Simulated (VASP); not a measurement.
# Electronic density of states of MoTe₂

MoTe₂ in the monoclinic space group P2₁/m; a = 6.316 Å, b = 3.393 Å, c = 14.568 Å and β = 92.9°. Calculated in VASP with the AM05 functional (6 × 12 × 3 k-points). Zero is the Fermi level.

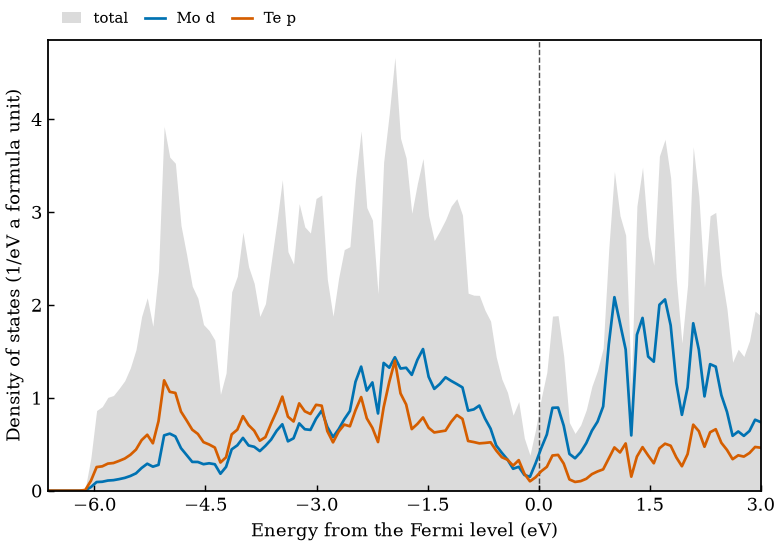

At the Fermi level there are 0.87 states per eV and formula unit; within 0.3 eV of it the states are a mix of Mo d (45 %) and Te p (25 %). The filled states reach without a break from zero down to about −6.1 eV and hold 14 electrons a formula unit. The run's other 12 electrons a formula unit lie deeper. The curves by orbital and the shares of the total count only what lies inside spheres round the atoms; the rest lies between them. Spin–orbit coupling is left out; with Te in the crystal it would split and shift some of these bands. MoTe₂ usually takes another structure.

The run (VASP, SCF and DOS, AM05, Te2Mo, 12 atoms, k-mesh 6×12×3, cutoff 400 eV) took 2 min on 8 MPI ranks of Intel Xeon 6975P-C (Granite Rapids), shared host.
